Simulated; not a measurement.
## Geometry relaxation of Si27H9NF4 (part 1 of 4)

Si27H9NF4 (slab, 41 atoms in the cell), computed with DFT PBE+D3(BJ), scalar-relativistic, plane waves, PAW, no spin polarisation.

The structure derives from an entry of the Crystallography Open Database. The input holds or restrains some coordinates. Forces given for the steps count only the free coordinates. It belongs to a series of runs on one base structure; here: 1 TSA a cell, flat, over a top Si site.

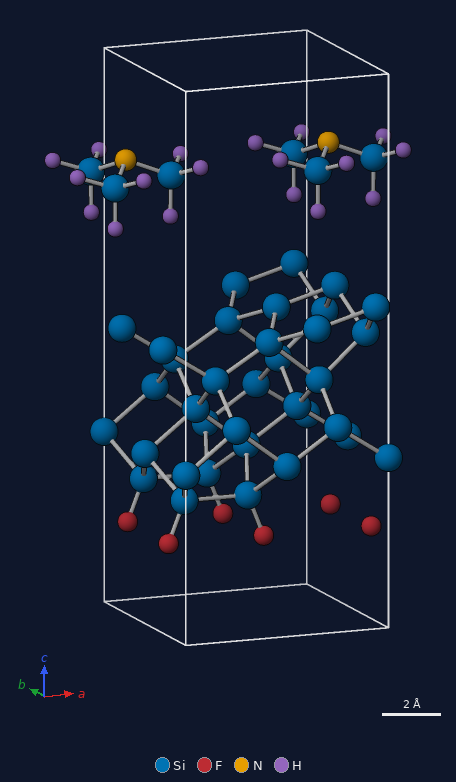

Fig. 1: The structure as given in the input (ball-and-stick view of the cell of the calculation, with the vacuum cut short, seen slightly off an axis). An atom can appear more than once, as a periodic image.

### Input file
```yaml
crystal:
  lattice:
    - [7.6671877233, 0.0, 0.0]
    - [0.0, 7.6671877233, 0.0]
    - [0.0, 0.0, 28.6559005398]
  atoms:
    - { symbol: Si, position: [0.406511102, 0.25, 0.3316594426] }
    - { symbol: Si, position: [0.406511102, 0.75, 0.3316594426] }
    - { symbol: Si, position: [0.093488898, 0.25, 0.3316594426] }
    - { symbol: Si, position: [0.093488898, 0.75, 0.3316594426] }
    - { symbol: Si, position: [0.5, 0.5, 0.3789579076] }
    - { symbol: Si, position: [0.5, 0.0, 0.3789579076] }
    - { symbol: Si, position: [0.0, 0.5, 0.3789579076] }
    - { symbol: Si, position: [0.0, 0.0, 0.3789579076] }
    - { symbol: Si, position: [0.7497588112, 0.5, 0.4223544075] }
    - { symbol: Si, position: [0.7497588112, 0.0, 0.4223544075] }
    - { symbol: Si, position: [0.2506686082, 0.5, 0.4297553616] }
    - { symbol: Si, position: [0.2506686082, 0.0, 0.4297553616] }
    - { symbol: Si, position: [0.7587638814, 0.75, 0.4683532898] }
    - { symbol: Si, position: [0.7587638814, 0.25, 0.4683532898] }
    - { symbol: Si, position: [0.2472649592, 0.75, 0.4781847241] }
    - { symbol: Si, position: [0.2472649592, 0.25, 0.4781847241] }
    - { symbol: Si, position: [-0.01235804, 0.75, 0.522537498] }
    - { symbol: Si, position: [-0.01235804, 0.25, 0.522537498] }
    - { symbol: Si, position: [0.5122987373, 0.75, 0.5205594153] }
    - { symbol: Si, position: [0.5122987373, 0.25, 0.5205594153] }
    - { symbol: Si, position: [0.9369982383, 0.0, 0.5691884462] }
    - { symbol: Si, position: [0.9369982383, 0.5, 0.5691884462] }
    - { symbol: Si, position: [0.6482885341, 0.0, 0.5481925437] }
    - { symbol: Si, position: [0.6482885341, 0.5, 0.5481925437] }
    - { symbol: F, position: [0.4849549748, 0.25, 0.2793205326] }
    - { symbol: F, position: [0.4849549748, 0.75, 0.2793205326] }
    - { symbol: F, position: [0.0155424738, 0.25, 0.2792655985] }
    - { symbol: F, position: [0.0155424738, 0.75, 0.2792655985] }
    - { symbol: Si, position: [1.2454139378, -0.2116659763, 0.7067412687] }
    - { symbol: "N", position: [1.0284297489, -0.1937013393, 0.7295393657] }
    - { symbol: Si, position: [0.9043975666, -0.3726426536, 0.7067412687] }
    - { symbol: Si, position: [0.935497814, 0.0031834537, 0.7067412687] }
    - { symbol: H, position: [1.3253777137, -0.3747606024, 0.7232404885] }
    - { symbol: H, position: [1.2419023456, -0.2113712536, 0.6553836086] }
    - { symbol: H, position: [1.3511012689, -0.0639236391, 0.7232439782] }
    - { symbol: H, position: [0.9794982748, -0.5380351102, 0.7232404885] }
    - { symbol: H, position: [0.7231633714, -0.3603361439, 0.7232404885] }
    - { symbol: H, position: [0.9064049375, -0.3697414449, 0.6553836086] }
    - { symbol: H, position: [0.9369982383, 0.0, 0.6553836086] }
    - { symbol: H, position: [0.7547059778, 0.0208460507, 0.7232404885] }
    - { symbol: H, position: [1.0367644364, 0.1539840477, 0.7232404885] }
basis:
  ecutwfc: 420
kpoints:
  mp_grid: { grid: [2, 2, 1] }
hamiltonian:
  xc: pbe
  dispersion: d3bj
scf:
  occupations: { method: gaussian, width: 0.05 }
output:
  forces: true
  eigenvalues: true
  write_density: true
  write_potential: true
  elf: true
  volumetric_format: npy
relax:
  adjacent_minimum: "off"
  f_tol: 0.04
  max_steps: 100
  constraints: [{ sites: [0, 1, 2, 3, 4, 5, 6, 7] }]
efield:
  axis: 3
  dipole_correction: true
  ramp_width: 0.04
```

Machine: 4 threads of Intel Xeon (Sapphire Rapids), 32 GiB of memory available, shared host.

Command:
```bash
dft run input.yaml --threads 4 --pin off --max-ram 10240MiB --backend cpu --events-out ev --progress --plain --runs-dir out
```

### The program's output
```
Engine: dft, x86_64-unknown-linux-gnu
Pseudopotentials: kind: paw
Pseudopotential: Si, paw, valence charge 4, recommended cutoff 420 eV (normal), Si.paw
Pseudopotential: F, paw, valence charge 7, recommended cutoff 420 eV (normal), F.paw
Pseudopotential: N, paw, valence charge 5, recommended cutoff 420 eV (normal), N.paw
Pseudopotential: H, paw, valence charge 1, recommended cutoff 420 eV (normal), H.paw
Functional definition: PBE
  parameter kappa = 0.804
  parameter beta = 0.06672455060314922
  exchange = pbe_x(kappa = kappa, mu = beta*pi^2/3)
  correlation = pbe_c(beta = beta)
Crystal: 41 atoms, lattice volume = 1684.559 Å³
Basis set: ecut = 420 eV, 32851 PW (Γ), exchange–correlation on 108×108×384 points (8 copies of the dense FFT grid, shifted against one another)
Bands: 116, of which v1, the nominal top of the filled ones, is band 75 counted from 1 (74 counted from 0)
Symmetry: 1 space group operations
Space group: P1 (ITA 1), of the structure as read, at distance tolerance 1.2e-4 Å
k-points: 4
Non-local potential: Si, projectors of the file, l = 0: 2, l = 1: 2, l = 2: 2
Non-local potential: F, projectors of the file, l = 0: 2, l = 1: 2, l = 2: 1
Non-local potential: N, projectors of the file, l = 0: 2, l = 1: 2, l = 2: 1
Non-local potential: H, projectors of the file, l = 0: 2, l = 1: 1
PAW form: soft (Blöchl's): semilocal exchange-correlation on the pseudo side does not see the compensation charge
PAW one-centre angular grid: Si, 110 points (default); XC on 64 Gauss nodes
PAW one-centre angular grid: F, 110 points (default); XC on 64 Gauss nodes
PAW one-centre angular grid: N, 110 points (default); XC on 64 Gauss nodes
PAW one-centre angular grid: H, 110 points (default); XC on 64 Gauss nodes
Initial density: superposition of atomic densities (neutral atoms: chi_scale 0, normalization atom), corrected by the library's trained network
Initial wavefunctions: pseudopotential atomic-orbital guess
Functional: x = pbe(κ = 0.804, μ = 0.2195149727645171), c = pbe(β = 0.06672455060314922)
SCF iter   1: F=—  HF=-20931.438573 eV  |F-HF|=—  |Δ(HF+E_count)|=         —  Δρ=2.76e-3  dr2=3.20e-1  ethr=1.77e-3  p=0.344 e·Å  D=3.70e-2 V/Å  ΔV_dip=-1.06 eV  dr2_dipole=4.90e-4  V_vac-E_F(+/−)=4.61/5.67 eV  ⟨swp⟩=8.2  Hψ=2656  notcnv=0  defer=85
efield: sawtooth ramp at fractional position 0.9844 (placed from the atoms, in the widest stretch of the axis that holds none; the zero of the levels goes with the place), width 0.0400; the density the first Hamiltonian is built on has a dipole p = 0.344 e·Å; the dipole correction subtracts the counter field D = 3.70e-2 V/Å, which shifts the + side's vacuum level by -1.06 eV against the − side's; the planar-averaged density in the ramp window peaks in size at 2.1e-6 e/Å³
preconditioner: auto → LDOS  [insulator: Δε(μ)=0.140 eV  Ē_g=8.547 eV  σ=0.050 eV  W_gap=0.95  n_scr=156 (ndim 8)  ℏωp=10.7 eV  f_vac=0.530  D(μ)=1.61/eV (n_scr^D=2)  ε∞_Penn≈2.6  β→1.0]
SCF iter   2: F=—  HF=-20931.451068 eV  |F-HF|=—  |Δ(HF+E_count)|=   1.25e-2  Δρ=2.39e-3  dr2=3.21e-1  ethr=2.13e-4  p=0.444 e·Å  D=4.77e-2 V/Å  ΔV_dip=-1.37 eV  dr2_dipole=1.35e-2  V_vac-E_F(+/−)=4.61/5.97 eV  ⟨swp⟩=3.0  Hψ=863  notcnv=0  defer=142
SCF iter   3: F=—  HF=-20931.389924 eV  |F-HF|=—  |Δ(HF+E_count)|=   6.11e-2  Δρ=8.34e-4  dr2=2.36e-2  ethr=2.13e-4  p=0.433 e·Å  D=4.65e-2 V/Å  ΔV_dip=-1.33 eV  dr2_dipole=3.36e-4  V_vac-E_F(+/−)=4.59/5.93 eV  ⟨swp⟩=3.0  Hψ=648  notcnv=0  defer=142
SCF iter   4: F=—  HF=-20931.386225 eV  |F-HF|=—  |Δ(HF+E_count)|=   3.70e-3  Δρ=2.76e-4  dr2=2.45e-3  ethr=1.57e-5  p=0.441 e·Å  D=4.73e-2 V/Å  ΔV_dip=-1.36 eV  dr2_dipole=1.14e-5  V_vac-E_F(+/−)=4.60/5.95 eV  ⟨swp⟩=2.2  Hψ=810  notcnv=0  defer=140
SCF iter   5: F=—  HF=-20931.386089 eV  |F-HF|=—  |Δ(HF+E_count)|=   1.37e-4  Δρ=6.03e-5  dr2=2.28e-4  ethr=1.63e-6  p=0.442 e·Å  D=4.74e-2 V/Å  ΔV_dip=-1.36 eV  dr2_dipole=3.78e-5  V_vac-E_F(+/−)=4.59/5.95 eV  ⟨swp⟩=2.0  Hψ=649  notcnv=0  defer=140
SCF iter   6: F=-20931.386133 eV  HF=-20931.386134 eV  |F-HF|=9.43e-7  |Δ(HF+E_count)|=   4.49e-5  Δρ=2.53e-5  dr2=2.03e-5  ethr=2.67e-8  p=0.445 e·Å  D=4.77e-2 V/Å  ΔV_dip=-1.37 eV  dr2_dipole=1.11e-6  V_vac-E_F(+/−)=4.59/5.96 eV  ⟨swp⟩=28.5  Hψ=6026  notcnv=0
WARN: dispersion: an atom stands within reach of a switch of its C6 between two reference coordination numbers of its element: through that C6 alone, e_disp changes by 0.025 eV or more while the distances to its neighbours run over a stretch of 0.05 Å that contains this geometry (sites counted from 0 in the run's list of atoms or, in a supercell that it derives, in that cell's: here a list of 41) — site 22 (Si): coordination number 3.398 (about 3.26 to 3.54 with every neighbour 0.05 Å farther or nearer), switch near 3.404 between the references 2.941 (weight 0.51) and 3.868 (weight 0.49), e_disp changing by some 0.03 eV. This is how the published method behaves, and the energy and the forces stay consistent. Where you compare this geometry's total energy with another's, compare their components.e_disp too, and, where the geometries are yours to choose, keep both on one side of the switch, which a site's coordination number tells: a relaxation that ends in reach of it can search the other side under relax.adjacent_minimum: search, except where no move that the cell, the constraints and the symmetry allow carries the atom there
SCF 1 converged in 6 iterations: F = -20931.386133 eV  dr2 = 2.03e-5
  greatest PAW one-centre occupation: 0.933 electrons in one spin orbital (limit 2), on the F atom at site 26 (counted from 0), in its partial waves of l = 0
relax step   1: F+E_penalty+E_count = -20931.38613274 eV  Δ(F+E_penalty+E_count) = +0.000e0 eV  max|allowed force component| = 1.213e0 eV/Å  Δτ_max = 0.0000 Å  (6 SCF iters, dr2 threshold 4.00e-5 eV, accepted)
Initial density: handed on by an earlier stage of this run
Initial wavefunctions: those handed on with the density
iter 1 solved again at ethr=3.13e-4 eV; its pass at ethr=3.10e-3 eV (dr2=4.69e-1 eV) is discarded
SCF iter   1: F=—  HF=-20931.649502 eV  |F-HF|=—  |Δ(HF+E_count)|=         —  Δρ=6.74e-3  dr2=4.70e-1  ethr=3.13e-4  p=0.445 e·Å  D=4.77e-2 V/Å  ΔV_dip=-1.37 eV  dr2_dipole=3.90e-4  V_vac-E_F(+/−)=4.60/5.97 eV  ⟨swp⟩=1.2  Hψ=1632  notcnv=0  defer=137
efield: sawtooth ramp at fractional position 0.9844 (handed on by an earlier solve), width 0.0400; the density the first Hamiltonian is built on has a dipole p = 0.445 e·Å; the dipole correction subtracts the counter field D = 4.77e-2 V/Å, which shifts the + side's vacuum level by -1.37 eV against the − side's; the planar-averaged density in the ramp window peaks in size at 9.8e-7 e/Å³
preconditioner: auto → LDOS  [insulator: Δε(μ)=0.099 eV  Ē_g=8.547 eV  σ=0.050 eV  W_gap=0.84  n_scr=156 (ndim 8)  ℏωp=10.7 eV  f_vac=0.528  D(μ)=4.25/eV (n_scr^D=6)  ε∞_Penn≈2.6  β→1.0]
SCF iter   2: F=—  HF=-20931.596103 eV  |F-HF|=—  |Δ(HF+E_count)|=   5.34e-2  Δρ=1.75e-3  dr2=1.14e-1  ethr=3.13e-4  p=0.433 e·Å  D=4.65e-2 V/Å  ΔV_dip=-1.33 eV  dr2_dipole=4.84e-4  V_vac-E_F(+/−)=4.63/5.96 eV  ⟨swp⟩=2.0  Hψ=623  notcnv=0  defer=137
SCF iter   3: F=—  HF=-20931.579862 eV  |F-HF|=—  |Δ(HF+E_count)|=   1.62e-2  Δρ=1.34e-3  dr2=5.08e-2  ethr=7.62e-5  p=0.525 e·Å  D=5.64e-2 V/Å  ΔV_dip=-1.62 eV  dr2_dipole=1.67e-4  V_vac-E_F(+/−)=4.35/5.97 eV  ⟨swp⟩=2.8  Hψ=629  notcnv=0  defer=137
SCF iter   4: F=—  HF=-20931.568160 eV  |F-HF|=—  |Δ(HF+E_count)|=   1.17e-2  Δρ=2.33e-4  dr2=2.72e-3  ethr=3.38e-5  p=0.498 e·Å  D=5.35e-2 V/Å  ΔV_dip=-1.53 eV  dr2_dipole=6.30e-7  V_vac-E_F(+/−)=4.43/5.96 eV  ⟨swp⟩=2.0  Hψ=777  notcnv=0  defer=137
SCF iter   5: F=—  HF=-20931.567517 eV  |F-HF|=—  |Δ(HF+E_count)|=   6.42e-4  Δρ=7.34e-5  dr2=1.20e-4  ethr=1.81e-6  p=0.486 e·Å  D=5.22e-2 V/Å  ΔV_dip=-1.50 eV  dr2_dipole=4.96e-6  V_vac-E_F(+/−)=4.47/5.96 eV  ⟨swp⟩=2.0  Hψ=577  notcnv=0  defer=137
SCF iter   6: F=-20931.567501 eV  HF=-20931.567505 eV  |F-HF|=4.20e-6  |Δ(HF+E_count)|=   1.27e-5  Δρ=1.80e-5  dr2=1.18e-5  ethr=6.13e-8  p=0.486 e·Å  D=5.22e-2 V/Å  ΔV_dip=-1.50 eV  dr2_dipole=3.43e-7  V_vac-E_F(+/−)=4.47/5.96 eV  ⟨swp⟩=24.2  Hψ=5387  notcnv=0
WARN: dispersion: an atom stands within reach of a switch of its C6 between two reference coordination numbers of its element: through that C6 alone, e_disp changes by 0.025 eV or more while the distances to its neighbours run over a stretch of 0.05 Å that contains this geometry (sites counted from 0 in the run's list of atoms or, in a supercell that it derives, in that cell's: here a list of 41) — site 22 (Si): coordination number 3.425 (about 3.28 to 3.57 with every neighbour 0.05 Å farther or nearer), switch near 3.404 between the references 3.868 (weight 0.54) and 2.941 (weight 0.46), e_disp changing by some 0.03 eV. This is how the published method behaves, and the energy and the forces stay consistent. Where you compare this geometry's total energy with another's, compare their components.e_disp too, and, where the geometries are yours to choose, keep both on one side of the switch, which a site's coordination number tells: a relaxation that ends in reach of it can search the other side under relax.adjacent_minimum: search, except where no move that the cell, the constraints and the symmetry allow carries the atom there
SCF 2 converged in 6 iterations: F = -20931.567501 eV  dr2 = 1.18e-5
relax step   2: F+E_penalty+E_count = -20931.56750056 eV  Δ(F+E_penalty+E_count) = -1.814e-1 eV  max|allowed force component| = 6.295e-1 eV/Å  Δτ_max = 0.1930 Å  (6 SCF iters, dr2 threshold 9.19e-5 eV, accepted)
[... from here on the SCF iterations and repeated set-up lines of each step are left out, up to the last step ...]
SCF 3 converged in 6 iterations: F = -20931.676480 eV  dr2 = 2.41e-6
relax step   3: F+E_penalty+E_count = -20931.67648036 eV  Δ(F+E_penalty+E_count) = -1.090e-1 eV  max|allowed force component| = 4.394e-1 eV/Å  Δτ_max = 0.1918 Å  (6 SCF iters, dr2 threshold 2.48e-5 eV, accepted)
SCF 4 converged in 6 iterations: F = -20931.757470 eV  dr2 = 3.53e-6
relax step   4: F+E_penalty+E_count = -20931.75747019 eV  Δ(F+E_penalty+E_count) = -8.099e-2 eV  max|allowed force component| = 3.189e-1 eV/Å  Δτ_max = 0.1923 Å  (6 SCF iters, dr2 threshold 5.20e-5 eV, accepted)
SCF 5 converged in 6 iterations: F = -20931.817870 eV  dr2 = 4.20e-6
relax step   5: F+E_penalty+E_count = -20931.81787048 eV  Δ(F+E_penalty+E_count) = -6.040e-2 eV  max|allowed force component| = 2.064e-1 eV/Å  Δτ_max = 0.2000 Å  (6 SCF iters, dr2 threshold 4.96e-5 eV, accepted)
SCF 6 converged in 6 iterations: F = -20931.857084 eV  dr2 = 5.47e-6
relax step   6: F+E_penalty+E_count = -20931.85708430 eV  Δ(F+E_penalty+E_count) = -3.921e-2 eV  max|allowed force component| = 9.120e-2 eV/Å  Δτ_max = 0.2000 Å  (6 SCF iters, dr2 threshold 1.78e-5 eV, accepted)
SCF 7 converged in 7 iterations: F = -20931.885476 eV  dr2 = 1.09e-6
relax step   7: F+E_penalty+E_count = -20931.88547602 eV  Δ(F+E_penalty+E_count) = -2.839e-2 eV  max|allowed force component| = 1.117e-1 eV/Å  Δτ_max = 0.1911 Å  (7 SCF iters, dr2 threshold 1.62e-6 eV, accepted)
SCF 8 converged in 7 iterations: F = -20931.904523 eV  dr2 = 1.38e-6
relax step   8: F+E_penalty+E_count = -20931.90452261 eV  Δ(F+E_penalty+E_count) = -1.905e-2 eV  max|allowed force component| = 3.643e-1 eV/Å  Δτ_max = 0.1950 Å  (7 SCF iters, dr2 threshold 2.44e-6 eV, accepted)
SCF 9 converged in 6 iterations: F = -20931.933186 eV  dr2 = 7.17e-6
relax step   9: F+E_penalty+E_count = -20931.93318604 eV  Δ(F+E_penalty+E_count) = -2.866e-2 eV  max|allowed force component| = 2.538e-1 eV/Å  Δτ_max = 0.1919 Å  (6 SCF iters, dr2 threshold 1.00e-4 eV, accepted)
SCF 10 converged in 6 iterations: F = -20931.966013 eV  dr2 = 4.75e-6
relax step  10: F+E_penalty+E_count = -20931.96601314 eV  Δ(F+E_penalty+E_count) = -3.283e-2 eV  max|allowed force component| = 1.381e-1 eV/Å  Δτ_max = 0.1927 Å  (6 SCF iters, dr2 threshold 3.12e-5 eV, accepted)
SCF 11 converged in 9 iterations: F = -20932.000738 eV  dr2 = 7.72e-8
relax step  11: F+E_penalty+E_count = -20932.00073792 eV  Δ(F+E_penalty+E_count) = -3.472e-2 eV  max|allowed force component| = 1.287e-1 eV/Å  Δτ_max = 0.1966 Å  (9 SCF iters, dr2 threshold 5.64e-6 eV, accepted)
SCF 12 converged in 9 iterations: F = -20932.032844 eV  dr2 = 2.34e-8
relax step  12: F+E_penalty+E_count = -20932.03284428 eV  Δ(F+E_penalty+E_count) = -3.211e-2 eV  max|allowed force component| = 1.533e-1 eV/Å  Δτ_max = 0.1950 Å  (9 SCF iters, dr2 threshold 4.90e-6 eV, accepted)
SCF 13 converged in 6 iterations: F = -20932.066862 eV  dr2 = 1.18e-5
relax step  13: F+E_penalty+E_count = -20932.06686225 eV  Δ(F+E_penalty+E_count) = -3.402e-2 eV  max|allowed force component| = 1.869e-1 eV/Å  Δτ_max = 0.1994 Å  (6 SCF iters, dr2 threshold 2.04e-5 eV, accepted)
SCF 14 converged in 6 iterations: F = -20932.099867 eV  dr2 = 1.15e-5
relax step  14: F+E_penalty+E_count = -20932.09986683 eV  Δ(F+E_penalty+E_count) = -3.300e-2 eV  max|allowed force component| = 1.669e-1 eV/Å  Δτ_max = 0.1936 Å  (6 SCF iters, dr2 threshold 3.49e-5 eV, accepted)
SCF 15 converged in 6 iterations: F = -20932.126621 eV  dr2 = 9.24e-6
relax step  15: F+E_penalty+E_count = -20932.12662106 eV  Δ(F+E_penalty+E_count) = -2.675e-2 eV  max|allowed force component| = 1.285e-1 eV/Å  Δτ_max = 0.1955 Å  (6 SCF iters, dr2 threshold 2.22e-5 eV, accepted)
SCF 16 converged in 6 iterations: F = -20932.147741 eV  dr2 = 5.30e-6
relax step  16: F+E_penalty+E_count = -20932.14774149 eV  Δ(F+E_penalty+E_count) = -2.112e-2 eV  max|allowed force component| = 1.159e-1 eV/Å  Δτ_max = 0.1945 Å  (6 SCF iters, dr2 threshold 9.80e-6 eV, accepted)
SCF 17 converged in 6 iterations: F = -20932.166005 eV  dr2 = 3.99e-6
relax step  17: F+E_penalty+E_count = -20932.16600463 eV  Δ(F+E_penalty+E_count) = -1.826e-2 eV  max|allowed force component| = 1.033e-1 eV/Å  Δτ_max = 0.1948 Å  (6 SCF iters, dr2 threshold 7.97e-6 eV, accepted)
SCF 18 converged in 8 iterations: F = -20932.183123 eV  dr2 = 2.34e-7
relax step  18: F+E_penalty+E_count = -20932.18312297 eV  Δ(F+E_penalty+E_count) = -1.712e-2 eV  max|allowed force component| = 1.240e-1 eV/Å  Δτ_max = 0.1949 Å  (8 SCF iters, dr2 threshold 8.48e-6 eV, accepted)
SCF 19 converged in 6 iterations: F = -20932.198468 eV  dr2 = 2.99e-6
relax step  19: F+E_penalty+E_count = -20932.19846809 eV  Δ(F+E_penalty+E_count) = -1.535e-2 eV  max|allowed force component| = 8.799e-2 eV/Å  Δτ_max = 0.1909 Å  (6 SCF iters, dr2 threshold 1.22e-5 eV, accepted)
SCF 20 converged in 7 iterations: F = -20932.211277 eV  dr2 = 2.14e-6
relax step  20: F+E_penalty+E_count = -20932.21127670 eV  Δ(F+E_penalty+E_count) = -1.281e-2 eV  max|allowed force component| = 7.934e-2 eV/Å  Δτ_max = 0.1950 Å  (7 SCF iters, dr2 threshold 3.90e-6 eV, accepted)
SCF 21 converged in 7 iterations: F = -20932.221199 eV  dr2 = 1.14e-6
relax step  21: F+E_penalty+E_count = -20932.22119938 eV  Δ(F+E_penalty+E_count) = -9.923e-3 eV  max|allowed force component| = 1.036e-1 eV/Å  Δτ_max = 0.1943 Å  (7 SCF iters, dr2 threshold 3.17e-6 eV, accepted)
SCF 22 converged in 8 iterations: F = -20932.226687 eV  dr2 = 2.59e-7
relax step  22: F+E_penalty+E_count = -20932.22668703 eV  Δ(F+E_penalty+E_count) = -5.488e-3 eV  max|allowed force component| = 1.383e-1 eV/Å  Δτ_max = 0.1737 Å  (8 SCF iters, dr2 threshold 8.73e-6 eV, accepted)
SCF 23 converged in 5 iterations: F = -20932.233766 eV  dr2 = 1.53e-5
relax step  23: F+E_penalty+E_count = -20932.23376559 eV  Δ(F+E_penalty+E_count) = -7.079e-3 eV  max|allowed force component| = 1.287e-1 eV/Å  Δτ_max = 0.1308 Å  (5 SCF iters, dr2 threshold 1.91e-5 eV, accepted)
SCF 24 converged in 6 iterations: F = -20932.243309 eV  dr2 = 1.75e-6
relax step  24: F+E_penalty+E_count = -20932.24330945 eV  Δ(F+E_penalty+E_count) = -9.544e-3 eV  max|allowed force component| = 6.390e-2 eV/Å  Δτ_max = 0.1943 Å  (6 SCF iters, dr2 threshold 1.43e-5 eV, accepted)
SCF 25 converged in 9 iterations: F = -20932.250026 eV  dr2 = 4.83e-8
relax step  25: F+E_penalty+E_count = -20932.25002612 eV  Δ(F+E_penalty+E_count) = -6.717e-3 eV  max|allowed force component| = 7.520e-2 eV/Å  Δτ_max = 0.1943 Å  (9 SCF iters, accepted)
SCF 26 converged in 9 iterations: F = -20932.255688 eV  dr2 = 4.86e-8
```

Time and hardware: the PBE+D3(BJ) relaxation behind this (41 atoms in its input) took 7 min of wall time on 4 threads of Intel Xeon Platinum 8488C (Sapphire Rapids). The machine was shared, and the program was a development build.
